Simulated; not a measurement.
**H$_{2}$SeSO$_{2}$: single-point calculation**

H$_{2}$SeSO$_{2}$, computed with RKS B3LYP-D4/def2-TZVPPD.

The geometry: rigid move from PBE0-D4/def2-TZVP.

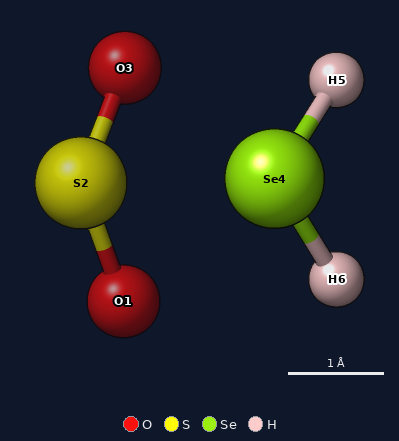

The structure as given in the input (ball-and-stick view, seen at an oblique angle; atoms are numbered from 1 in the order of the input). Bond lengths as drawn: H–Se 1.47 Å and O–S 1.43 Å.

Input:
```yaml
crystal:
  periodic: [false, false, false]
  atoms:
    - {symbol: O, position_ang: [-0.016379, -1.224158, -1.693912]}
    - {symbol: S, position_ang: [-0.241970, 0.190455, -1.615341]}
    - {symbol: O, position_ang: [0.903419, 1.052393, -1.557387]}
    - {symbol: Se, position_ang: [-0.830420, 0.242914, 1.452904]}
    - {symbol: H, position_ang: [0.505326, 0.846465, 1.522562]}
    - {symbol: H, position_ang: [-0.255154, -1.106095, 1.402141]}
basis:
  gaussian: {orbitals: "def2-TZVPPD.json"}
hamiltonian: {xc: {name: B3LYP}, dispersion: d4}
```

Command:
```bash
dft run in.yaml --threads 4 --pin off --events-out ev --progress --plain --max-ram 9574MiB
```

What the program printed:
```
Functional definition: B3LYP
  name "B3LYP"
  cite "Stephens, Devlin, Chabalowski & Frisch, J. Phys. Chem. 98, 11623 (1994) doi:10.1021/j100096a001"
  cite "Becke, Phys. Rev. A 38, 3098 (1988) doi:10.1103/PhysRevA.38.3098"
  cite "Lee, Yang & Parr, Phys. Rev. B 37, 785 (1988) doi:10.1103/PhysRevB.37.785"
  cite "Vosko, Wilk & Nusair, Can. J. Phys. 58, 1200 (1980) doi:10.1139/p80-159"
  parameter a0 = 0.2
  parameter ax = 0.72
  parameter ac = 0.81
  exchange = (1 - a0 - ax)*slater_x + ax*b88_x + a0*exact_x
  correlation = (1 - ac)*vwn_rpa_c + ac*lyp_c
1274 factors; their error is unknown
mean field evaluation 1: about -80305.5120 eV, gradient 7.6e1 eV
mean field evaluation 2: about -80271.0745 eV, gradient 1.6e2 eV
mean field evaluation 4: about -80314.6020 eV, gradient 3.8e0 eV
mean field evaluation 8: about -80314.6313 eV, gradient 2.6e-2 eV
mean field evaluation 16: about -80314.8931 eV, gradient 2.6e-5 eV
mean field -80314.89305827 eV, -2951.5178805017 hartree, gradient 2.4e-5 eV, S^2 0.000000; 0 other end points of the search recorded, 0 dependent functions left out
reference -80314.89334930 eV, -2951.5178911969 hartree; 34, 34 occupied and 188, 188 virtual orbitals, 1274 factors
Total energy: -80315.11745982 eV, -2951.5261271064 hartree
```

Results in brief:

```csv
quantity,value
outcome,converged
total energy,−80315.1175 eV
mean-field energy,−80314.8933 eV
dispersion energy,−0.2241 eV
SCF solution under orbital rotations,stable
hardware,"4 threads of AMD EPYC, 31 GiB of memory available, shared host"
wall time,5.5 s (CPU time 20 s)
peak memory,0.47 GiB
```
